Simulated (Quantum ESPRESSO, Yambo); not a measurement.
**CdTe (F-43m): changed settings of a GW run in Yambo**

Aim: change inputs of a GW run on CdTe (F-43m) and see what moves.

Main program and level: Yambo 5.3.0; PBE and many-body steps on it, plane waves.

The database entry behind the starting cell differs from later determinations by our own check (an axis about 1.1 % short against later determinations), so it need not match the best structure at ambient conditions.

**1. The starting structure**

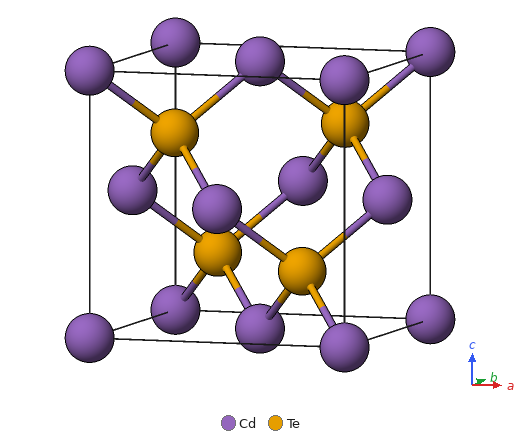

The starting structure, seen slightly off an axis (cadmium purple, tellurium orange). This picture shows the conventional cell, with its axes. Bonds to atoms that aren't drawn are left out. Some periodic images of atoms are drawn too.

Structure file:

```xyz
2
Lattice="0.0000 3.2050 3.2050 3.2050 0.0000 3.2050 3.2050 3.2050 0.0000" Properties=species:S:1:pos:R:3 pbc="T T T"
Cd    0.0000    0.0000    0.0000
Te    1.6025    1.6025    1.6025
```

The cell and positions come from the Crystallography Open Database and are kept as given unless a step says otherwise. Spin-orbit coupling is left out unless a step names it.

**2. Base**

This step: Yambo 5.3.0; G0W0 on PBE, plane waves, norm-conserving pseudopotentials.

G0W0 replaces the xc potential by the self-energy, built once from these orbitals. Only a window of levels is corrected, while the sums run over the empty bands that the input names.

gw2.in reads:

```
HF_and_locXC
gw0
dyson
ppa
em1d
rim_cut
RandQpts= 1000000
RandGvec= 1 RL
EXXRLvcs= 94 Ry
VXCRLvcs= 376 Ry
Chimod= "HARTREE"
% BndsRnXp
 1 | 194 |
%
NGsBlkXp= 15.5 Ry
% LongDrXp
 1 | 1 | 1 |
%
% GbndRnge
 1 | 194 |
%
DysSolver= "n"
ExtendOut
PPAPntXp= 27.21138 eV
% QPkrange
 1 | 1 | 21 | 24 |
%
```

Command:

```
OMP_NUM_THREADS=1 mpirun -n 8 yambo -F gw2.in -J gw2 -C gw2 > gw2.log
```

The program printed:

```text
 Yambo, version 5.3.0

 [02] CORE Variables Setup
 =========================

  [... cell, symmetries and grids as in the set-up ...]

  [02.05] Energies & Occupations
  ==============================

  [X] === General ===
  [X] Electronic Temperature                        :  0.000000  0.000000 [eV K]
  [X] Bosonic    Temperature                        :  0.000000  0.000000 [eV K]
  [X] Finite Temperature mode                       : no
  [X] El. density                                   :  0.66825E+24 [cm-3]
  [X] Fermi Level                                   :  8.767355 [eV]

  [X] === Gaps and Widths ===
  [X] Conduction Band Min                           :  0.870059 [eV]
  [X] Valence Band Max                              :  0.000000 [eV]
  [X] Filled Bands                                  :  22
  [X] Empty Bands                                   :    23   444
  [X] Direct Gap                                    :  0.870059 [eV]
  [X] Direct Gap localized at k                     :  1
  [X] Indirect Gap                                  :  0.870059 [eV]
  [X] Indirect Gap between kpts                     :  1  1
  [X] Last valence band width                       :  2.333764 [eV]
  [X] 1st conduction band width                     :  3.502416 [eV]

 [03] Transferred momenta grid and indexing
 ==========================================

 IBZ Q-points                                      :   8
 BZ  Q-points                                      :   64

 K/Q-points units:
 rlu = crystal or reduced units; cc = cartesian coordinates; iku = interal k-units

 Q [1]          [rlu]:  0.000000  0.000000  0.000000
 Q [2]          [rlu]: -0.91950E-18 -0.91950E-18  0.25000
 Q [3]          [rlu]:  0.18390E-17  0.18390E-17 -0.50000
 Q [4]          [rlu]:  0.93911E-17  0.25000      0.25000
 Q [5]          [rlu]:  0.54592E-16  0.25000      0.50000
 Q [6]          [rlu]:  0.18390E-17  0.25000     -0.25000
 Q [7]          [rlu]: -0.18782E-16 -0.50000     -0.50000
 Q [8]          [rlu]:  0.250000 -0.500000 -0.250000

 [04] Coloumb potential Random Integration (RIM)
 ===============================================

  [04.01] RIM initialization
  ==========================

  * Diagonal components only detected *

  8 x (sBL volume)        :  0.069781 [a.u.]
  sBZ random points       :  1000000
  Points outside the sBZ  :   7999624
  RL volume               :  0.558250 [a.u.]
  Integrated volume       :  0.558276 [a.u.]

  [04.02] RIM integrals
  =====================

  Gamma point sphere radius             :  0.074679 [a.u.]
  Points outside the sphere             :   799635
  [Int_sBZ(q=0) 1/q^2]*(Vol_sBZ)^(-1/3) =:  7.763403
                                 should be <:  7.795600

  Summary of Coulomb integrals for non-metallic bands |Q|[au] RIM/Bare

  Q [1] 0.100000E-4 0.995870 * Q [2] 0.224607 1.063761
  Q [4] 0.259354 1.062979 * Q [6] 0.366782 1.026387
  Q [5] 0.430090 1.018651 * Q [3] 0.449214 1.016906
  Q [7] 0.518708 1.013309 * Q [8] 0.579933 1.010246

 [WARNING] [Xp] User bands 1-194 break level degeneracy

 [05] Dipoles
 ============

  [05.01] Setup: observables and procedures
  =========================================

 [06] Dynamic Dielectric Matrix (PPA)
 ====================================

 [SLK-Inversion]  Pools        :  2
 [SLK-Inversion]  BLACS grid   :  2  2

 [WR./gw2//ndb.pp]---------------------------------------------------------------
  Brillouin Zone Q/K grids (IBZ/BZ)                :    8   64    8   64
  RL vectors                                       :   8099 [WF]
  Coulomb cutoff potential                         : none
  Electronic Temperature                           :  0.000000 [K]
  Bosonic    Temperature                           :  0.000000 [K]
  PPA    diel. fun.  energies                      : Perdew, Burke & Ernzerhof(X)+Perdew, Burke & Ernzerhof(C)
  wavefunctions                                    : Perdew, Burke & Ernzerhof(X)+Perdew, Burke & Ernzerhof(C)
  Global Gauge                                     : length
  X matrix size                                    :   537
  X band range                                     :    1  194
  X e/h energy range                               : -1.000000 -1.000000 [eV]
  X Time ordering                                  : R
  X Hxc Kernel                                     : HARTREE
  X Drude frequency                                :  0.000000  0.000000
  X poles                                          :  100.0000 [o/o]
  RL vectors in the sum                            :   8099
  [r,Vnl] included                                 : yes
  Field direction                                  :  0.577350E-5  0.577350E-5  0.577350E-5
  BZ energy Double Grid                            : no
  BZ energy DbGd points                            : 0
  BZ Q point size factor                           : -1.000000
  X Optical Averaged directions                    : none

 [07] Local Exchange-Correlation + Non-Local Fock
 ================================================

 [VXC] Plane waves :   54769
 [EXS] Plane waves :   6879

 QP @ state[ 1 ] K range:  1  1
 QP @ state[ 1 ] b range:  21  24

 [xc] Functional : Perdew, Burke & Ernzerhof(X)+Perdew, Burke & Ernzerhof(C)
 [xc] LIBXC used to calculate xc functional
  PP Number of Atomic Species                      :  2
  NLCC RL compoments                               :   54769
  PP Number of Atomic Species                      :  2
  NLCC RL compoments                               :   54769

 [xc] E_xc :  -35.76984 [Ha]
      E_xc :  -71.53968 [Ry]

  Local XC kind (lXC) : Perdew, Burke & Ernzerhof(X)+Perdew, Burke & Ernzerhof(C)
  Non-Local XC kind (nlXC) : Hartree-Fock

  Corrections @ K [1] :  [eV]
 <21|nlXC|21> = -16.53376 -0.10153E-16 <21|lXC|21> = -14.60577  0.37763E-15
 <22|nlXC|22> = -16.53367  0.76431E-17 <22|lXC|22> = -14.60577  0.18879E-15
 <23|nlXC|23> = -8.184635 -0.17450E-17 <23|lXC|23> = -12.06425  0.18881E-15
 <24|nlXC|24> = -6.083525  0.31149E-17 <24|lXC|24> = -10.27494 -0.18877E-15

 [08] Dyson equation: Newton solver
 ==================================

  [08.01] G0W0 (W PPA)
  ====================

  [  GW  ] Bands range     :    1  194
  [GW/PPA] G damping       :  0.100000 [eV]

  QP @ state[ 1 ] K range:  1  1
  QP @ state[ 1 ] b range:  21  24

   Sc/G bands                                       :    1  194
   Sc/G damping                                     :  0.100000 ev
   Sc bands terminator                              : no
   Sx RL components                                 :   6879

   QP @ state[ 1 ] K range                          :  1  1
   QP @ state[ 1 ] b range                          :  21  24
   GF energies kind                                 : Perdew, Burke & Ernzerhof(X)+Perdew, Burke & Ernzerhof(C)
   GF WF`s kind                                     : Perdew, Burke & Ernzerhof(X)+Perdew, Burke & Ernzerhof(C)
   Xs energies kind                                 : Perdew, Burke & Ernzerhof(X)+Perdew, Burke & Ernzerhof(C)
   Xs WF`s kind                                     : Perdew, Burke & Ernzerhof(X)+Perdew, Burke & Ernzerhof(C)

 [11] Game Over & Game summary
```

Run time: 6.7 min. Hardware: 8 MPI ranks of Arm Neoverse V1, shared host; peak memory 4.9 GiB; 53 min of CPU time.

This step gave:

| Property | Result |
| --- | --- |
| G0W0 gap on the points computed | 1.676 eV |
| starting gap on the mesh | 0.8701 eV |
| k of the valence top | 0, 0, 0 |
| k of the conduction bottom | 0, 0, 0 |
| least direct G0W0 gap on the computed points | 1.676 eV |
| Z at the valence top | 0.8013 |
| Z at the conduction bottom | 0.8127 |

The gap on the mesh goes from 0.87 eV to 1.68 eV, a correction of +0.81 eV.

**3. Exchange cutoff**

gw6.in reads:

```
HF_and_locXC
gw0
dyson
ppa
em1d
rim_cut
RandQpts= 1000000
RandGvec= 1 RL
EXXRLvcs= 23.5 Ry
VXCRLvcs= 376 Ry
Chimod= "HARTREE"
% BndsRnXp
 1 | 194 |
%
NGsBlkXp= 15.5 Ry
% LongDrXp
 1 | 1 | 1 |
%
% GbndRnge
 1 | 194 |
%
DysSolver= "n"
ExtendOut
PPAPntXp= 27.21138 eV
% QPkrange
 1 | 1 | 21 | 24 |
%
```

Command:

```
OMP_NUM_THREADS=1 mpirun -n 8 yambo -F gw6.in -J gw6,gw2_W -C gw6 > gw6.log
```

The program printed:

```text
 Yambo, version 5.3.0

 [02] CORE Variables Setup
 =========================

  [... cell, symmetries and grids as in the set-up ...]

  [02.05] Energies & Occupations
  ==============================

  [X] === General ===
  [X] Electronic Temperature                        :  0.000000  0.000000 [eV K]
  [X] Bosonic    Temperature                        :  0.000000  0.000000 [eV K]
  [X] Finite Temperature mode                       : no
  [X] El. density                                   :  0.66825E+24 [cm-3]
  [X] Fermi Level                                   :  8.767355 [eV]

  [X] === Gaps and Widths ===
  [X] Conduction Band Min                           :  0.870059 [eV]
  [X] Valence Band Max                              :  0.000000 [eV]
  [X] Filled Bands                                  :  22
  [X] Empty Bands                                   :    23   444
  [X] Direct Gap                                    :  0.870059 [eV]
  [X] Direct Gap localized at k                     :  1
  [X] Indirect Gap                                  :  0.870059 [eV]
  [X] Indirect Gap between kpts                     :  1  1
  [X] Last valence band width                       :  2.333764 [eV]
  [X] 1st conduction band width                     :  3.502416 [eV]

 [03] Transferred momenta grid and indexing
 ==========================================

 IBZ Q-points                                      :   8
 BZ  Q-points                                      :   64

 K/Q-points units:
 rlu = crystal or reduced units; cc = cartesian coordinates; iku = interal k-units

 Q [1]          [rlu]:  0.000000  0.000000  0.000000
 Q [2]          [rlu]: -0.91950E-18 -0.91950E-18  0.25000
 Q [3]          [rlu]:  0.18390E-17  0.18390E-17 -0.50000
[...]
Q [7]          [rlu]: -0.18782E-16 -0.50000     -0.50000
 Q [8]          [rlu]:  0.250000 -0.500000 -0.250000

 [04] Coloumb potential Random Integration (RIM)
 ===============================================

 Summary of Coulomb integrals for non-metallic bands |Q|[au] RIM/Bare

 Q [1] 0.100000E-4 0.995870 * Q [2] 0.224607 1.063761
 Q [4] 0.259354 1.062979 * Q [6] 0.366782 1.026387
 Q [5] 0.430090 1.018651 * Q [3] 0.449214 1.016906
 Q [7] 0.518708 1.013309 * Q [8] 0.579933 1.010246

 [WARNING] [Xp] User bands 1-194 break level degeneracy

 [05] Dipoles
 ============

  [05.01] Setup: observables and procedures
  =========================================

 [06] Dynamic Dielectric Matrix (PPA)
 ====================================

   Sc/G bands                                       :    1  194
   Sc/G damping                                     :  0.100000 ev
   Sc bands terminator                              : no
   Sx RL components                                 :   941

   QP @ state[ 1 ] K range                          :  1  1
   QP @ state[ 1 ] b range                          :  21  24
   GF energies kind                                 : Perdew, Burke & Ernzerhof(X)+Perdew, Burke & Ernzerhof(C)
   GF WF`s kind                                     : Perdew, Burke & Ernzerhof(X)+Perdew, Burke & Ernzerhof(C)
   Xs energies kind                                 : Perdew, Burke & Ernzerhof(X)+Perdew, Burke & Ernzerhof(C)
   Xs WF`s kind                                     : Perdew, Burke & Ernzerhof(X)+Perdew, Burke & Ernzerhof(C)

 [11] Game Over & Game summary
```

Elapsed: 75 s, on 8 MPI ranks; peak memory 4.7 GiB; 10 min of CPU time.

This step gave:

```
G0W0 gap on the points computed              : 1.536 eV
starting gap on the mesh                     : 0.8701 eV
k of the valence top                         : 0, 0, 0
k of the conduction bottom                   : 0, 0, 0
least direct G0W0 gap on the computed points : 1.536 eV
Z at the valence top                         : 0.8013
Z at the conduction bottom                   : 0.8127
```

**4. Damping of G**

gw7.in, as its differences from gw6.in of step 3:

```diff
@@ -8,3 +8,3 @@
 RandGvec= 1 RL
-EXXRLvcs= 23.5 Ry
+EXXRLvcs= 94 Ry
 VXCRLvcs= 376 Ry
@@ -27 +27,2 @@
 %
+GDamping= 1.0 eV
```

Command:

```
OMP_NUM_THREADS=1 mpirun -n 8 yambo -F gw7.in -J gw7,gw2_W -C gw7 > gw7.log
```

The program printed:

```text
 Yambo, version 5.3.0

 [02] CORE Variables Setup
 =========================

  [... cell, symmetries and grids as in the set-up ...]

  [02.05] Energies & Occupations
  ==============================

  [X] === General ===
  [X] Electronic Temperature                        :  0.000000  0.000000 [eV K]
  [X] Bosonic    Temperature                        :  0.000000  0.000000 [eV K]
  [X] Finite Temperature mode                       : no
  [X] El. density                                   :  0.66825E+24 [cm-3]
[...]
Sx RL components                                 :   6879

   QP @ state[ 1 ] K range                          :  1  1
   QP @ state[ 1 ] b range                          :  21  24
   GF energies kind                                 : Perdew, Burke & Ernzerhof(X)+Perdew, Burke & Ernzerhof(C)
   GF WF`s kind                                     : Perdew, Burke & Ernzerhof(X)+Perdew, Burke & Ernzerhof(C)
   Xs energies kind                                 : Perdew, Burke & Ernzerhof(X)+Perdew, Burke & Ernzerhof(C)
   Xs WF`s kind                                     : Perdew, Burke & Ernzerhof(X)+Perdew, Burke & Ernzerhof(C)

 [11] Game Over & Game summary
```

It took 77 s on 8 MPI ranks; peak memory 4.7 GiB.

This step gave:

| Property | Result |
| --- | --- |
| G0W0 gap on the points computed | 1.684 eV |
| starting gap on the mesh | 0.8701 eV |
| k of the valence top | 0, 0, 0 |
| k of the conduction bottom | 0, 0, 0 |
| least direct G0W0 gap on the computed points | 1.684 eV |

Against G0W0 in Yambo (4×4×4 mesh, 194 bands, screening to 210.9 eV, Godby-Needs plasmon pole), the gap moves by +0.008 eV.

**5. Cutoff typed in the wrong unit**

gw8.in reads:

```
HF_and_locXC
gw0
dyson
ppa
em1d
rim_cut
RandQpts= 1000000
RandGvec= 1 RL
EXXRLvcs= 94 Ry
VXCRLvcs= 376 Ry
Chimod= "HARTREE"
% BndsRnXp
 1 | 194 |
%
NGsBlkXp= 15.5 mRy
% LongDrXp
 1 | 1 | 1 |
%
% GbndRnge
 1 | 194 |
%
DysSolver= "n"
ExtendOut
PPAPntXp= 27.21138 eV
% QPkrange
 1 | 1 | 21 | 24 |
%
```

Command:

```
OMP_NUM_THREADS=1 mpirun -n 8 yambo -F gw8.in -J gw8 -C gw8 > gw8.log
```

The program printed:

```text
 Yambo, version 5.3.0

 [02] CORE Variables Setup
 =========================

  [... cell, symmetries and grids as in the set-up ...]

  [02.05] Energies & Occupations
  ==============================

  [X] === General ===
  [X] Electronic Temperature                        :  0.000000  0.000000 [eV K]
  [X] Bosonic    Temperature                        :  0.000000  0.000000 [eV K]
  [X] Finite Temperature mode                       : no
  [X] El. density                                   :  0.66825E+24 [cm-3]
  [X] Fermi Level                                   :  8.767355 [eV]

  [X] === Gaps and Widths ===
  [X] Conduction Band Min                           :  0.870059 [eV]
  [X] Valence Band Max                              :  0.000000 [eV]
  [X] Filled Bands                                  :  22
  [X] Empty Bands                                   :    23   444
  [X] Direct Gap                                    :  0.870059 [eV]
  [X] Direct Gap localized at k                     :  1
  [X] Indirect Gap                                  :  0.870059 [eV]
  [X] Indirect Gap between kpts                     :  1  1
  [X] Last valence band width                       :  2.333764 [eV]
  [X] 1st conduction band width                     :  3.502416 [eV]

 [03] Transferred momenta grid and indexing
 ==========================================

 IBZ Q-points                                      :   8
 BZ  Q-points                                      :   64

 K/Q-points units:
 rlu = crystal or reduced units; cc = cartesian coordinates; iku = interal k-units

 Q [1]          [rlu]:  0.000000  0.000000  0.000000
 Q [2]          [rlu]: -0.91950E-18 -0.91950E-18  0.25000
 Q [3]          [rlu]:  0.18390E-17  0.18390E-17 -0.50000
[...]
================================================

 [VXC] Plane waves :   54769
 [EXS] Plane waves :   6879

 QP @ state[ 1 ] K range:  1  1
 QP @ state[ 1 ] b range:  21  24

 [xc] Functional : Perdew, Burke & Ernzerhof(X)+Perdew, Burke & Ernzerhof(C)
 [xc] LIBXC used to calculate xc functional
  PP Number of Atomic Species                      :  2
  NLCC RL compoments                               :   54769
  PP Number of Atomic Species                      :  2
  NLCC RL compoments                               :   54769

 [xc] E_xc :  -35.76984 [Ha]
      E_xc :  -71.53968 [Ry]

  Local XC kind (lXC) : Perdew, Burke & Ernzerhof(X)+Perdew, Burke & Ernzerhof(C)
  Non-Local XC kind (nlXC) : Hartree-Fock

  Corrections @ K [1] :  [eV]
 <21|nlXC|21> = -16.53376 -0.10153E-16 <21|lXC|21> = -14.60577  0.37763E-15
 <22|nlXC|22> = -16.53367  0.76431E-17 <22|lXC|22> = -14.60577  0.18879E-15
 <23|nlXC|23> = -8.184635 -0.17450E-17 <23|lXC|23> = -12.06425  0.18881E-15
 <24|nlXC|24> = -6.083525  0.31149E-17 <24|lXC|24> = -10.27494 -0.18877E-15

 [08] Dyson equation: Newton solver
 ==================================

  [08.01] G0W0 (W PPA)
  ====================

  [  GW  ] Bands range     :    1  194
  [GW/PPA] G damping       :  0.100000 [eV]

  QP @ state[ 1 ] K range:  1  1
  QP @ state[ 1 ] b range:  21  24

   Sc/G bands                                       :    1  194
   Sc/G damping                                     :  0.100000 ev
   Sc bands terminator                              : no
   Sx RL components                                 :   6879

   QP @ state[ 1 ] K range                          :  1  1
   QP @ state[ 1 ] b range                          :  21  24
   GF energies kind                                 : Perdew, Burke & Ernzerhof(X)+Perdew, Burke & Ernzerhof(C)
   GF WF`s kind                                     : Perdew, Burke & Ernzerhof(X)+Perdew, Burke & Ernzerhof(C)
   Xs energies kind                                 : Perdew, Burke & Ernzerhof(X)+Perdew, Burke & Ernzerhof(C)
   Xs WF`s kind                                     : Perdew, Burke & Ernzerhof(X)+Perdew, Burke & Ernzerhof(C)

 [11] Game Over & Game summary
```

Run time: 2.1 min. Hardware: 8 MPI ranks; peak memory 4.9 GiB; 17 min of CPU time.

The run ended normally, though the input holds a fault or crude settings.

The fault put into this input: cutoff typed in the wrong unit. It printed a gap of 1.77 eV, an artefact of the input.

**6. Side by side**

Times are wall times on 8 MPI ranks of Arm Neoverse V1, shared host, good to a factor of about two.

```
            run   mesh  bands  screening cutoff (eV)  DFT gap (eV)  gap on the mesh (eV)  direct (eV)     time
           base  4×4×4    194                  210.9         0.870                 1.676        1.676  6.7 min
exchange cutoff  4×4×4    194                  210.9         0.870                 1.536        1.536     75 s
   damping of G  4×4×4    194                  210.9         0.870                 1.684        1.684     77 s
```

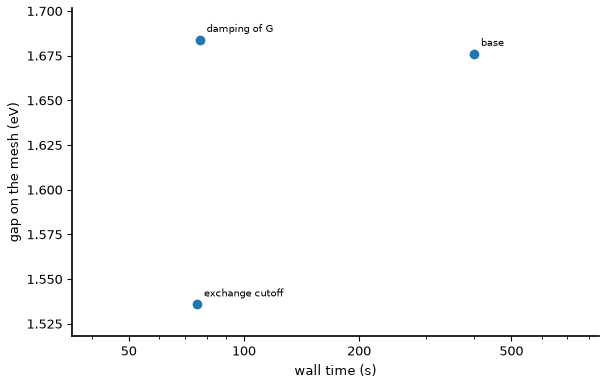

Result against wall time.

**7. What came out**

| Property | Result |
| --- | --- |
| base | 1.676 eV |
| exchange cutoff | 1.536 eV |
| damping of G | 1.684 eV |
| known limits | not at the basis limit; no spin-orbit coupling; coarse k mesh |

**Reading.** Exchange cutoff: −0.140 eV against base (keys changed: EXXRLvcs). Damping of G: +0.008 eV against base (keys changed: GDamping). Bands and cutoff are finite, so the gap is not at the basis limit. The miss can reach some tenths of an eV and take either sign; the mesh is an error of its own. In the G0W0 runs levels were corrected at 1 k point alone, so a gap called «on the mesh» is the least over those, and an edge elsewhere would be missed. The 4×4×4 mesh is coarse for this cell, which bears on the long-range parts of exchange and screening. The many-body steps are scalar-relativistic: spin-orbit coupling is not in them.

[Paths, hosts, dates, memory and timing lines, banners, echoed tables and standing remarks are left out of the program output.]

[Logs are printed without paths, hosts, clocks, repeated set-up lines and the standing remarks that a program may print on its own settings, such as how far it seeks lower states.]

[Runs of the session that timed out or met a known fault of the program may be left out.]

[Hosts, paths, dates, database ids (printed as entryN), source tags and the programs' standing remarks are cut or masked in the printed files.]

[This study's Quantum ESPRESSO runs used version 7.5.]
